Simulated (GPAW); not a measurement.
BaF2 (Fm-3m): refractive index against wavelength

The refractive index of BaF2 (Fm-3m) below the direct gap (6.86 eV on the mesh) is read from one computed spectrum, n = √(Re ε).

Symmetry: Fm-3m, No. 225, cubic system. Conventional cell: a = 6.200 Å, b = 6.200 Å, c = 6.200 Å, α = 90.00°, β = 90.00°, γ = 90.00°. Ba on site a has 8 F at 2.68 Å as nearest neighbours. F on site c is surrounded by 4 Ba at 2.68 Å.

Method: GPAW 26.7.0, PBE, RPA, k-mesh 10×10×10, local fields up to 60 eV, Lorentzian half width 0.15 eV.

Launch of the response step: `OMP_NUM_THREADS=1 python df.py`. The run took 2.8 min, its band step included, on 1 thread of Arm Neoverse V1, with other jobs on the host.

| wavelength (nm) | photon energy E (eV) | n |
| --- | --- | --- |
| 633 | 1.959 | 1.5140 |
| 532 | 2.331 | 1.5188 |
| 450 | 2.755 | 1.5255 |
| 405 | 3.061 | 1.5313 |
| 365 | 3.397 | 1.5386 |
| 308 | 4.025 | 1.5555 |
| 266 | 4.661 | ? |

In the single-oscillator model n² − 1 = E₀E_d/(E₀² − E²), so 1/(n² − 1) = E₀/E_d − E²/(E₀E_d) is linear in E².

Working, on the rows shown:

| x = E² (eV²) | y = 1/(n² − 1) |
| --- | --- |
| 3.83641 | 0.773876 |
| 5.43137 | 0.765255 |
| 7.59115 | 0.753494 |
| 9.37179 | 0.743561 |
| 11.5384 | 0.731374 |
| 16.2043 | 0.704434 |

Means: x̄ = 8.9956, ȳ = 0.74533. Σ(x − x̄)(y − ȳ) = -0.5607, Σ(x − x̄)² = 99.87. Slope = -0.5607 / 99.87 = -0.005615; intercept = ȳ − slope · x̄ = 0.79584. Turned back into n, the line misses the rows shown by at most 0.00027.

Q: Fill in the last column of the withheld row.

A: At x = 21.725 the line gives y = 0.67386, that is 1.5761. The run gave 1.5780, so the extrapolation is off by 0.0019, 3 % of the range in the table.

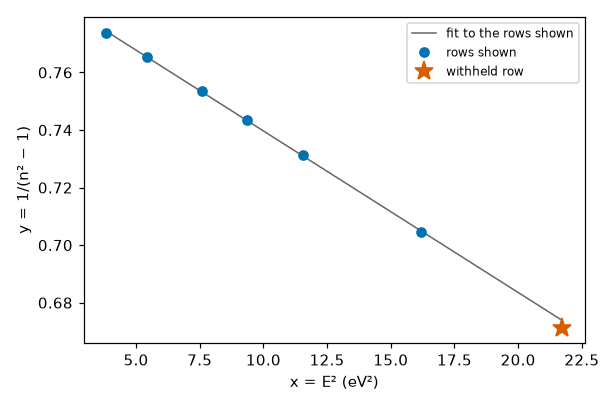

Refitted with all rows, the slope is -0.005741 and the intercept 0.79681. These give E₀ = √(intercept/−slope) = 11.78 eV and E_d = E₀/intercept = 14.8 eV; E₀ is 1.7 times the direct gap. The electronic limit at long wavelengths, without lattice vibrations, is n = √(1 + 1/intercept) = 1.502. Excitons are left out; PBE gaps are as a rule too small. The values come from a sum over the points of one k-mesh and carry its error, which grows as the direct gap shrinks. This version of GPAW has incomplete matrix elements in the optical limit, which can lower ε − 1 by up to a tenth where first-row anions or d states rule. Spin-orbit coupling is left out.
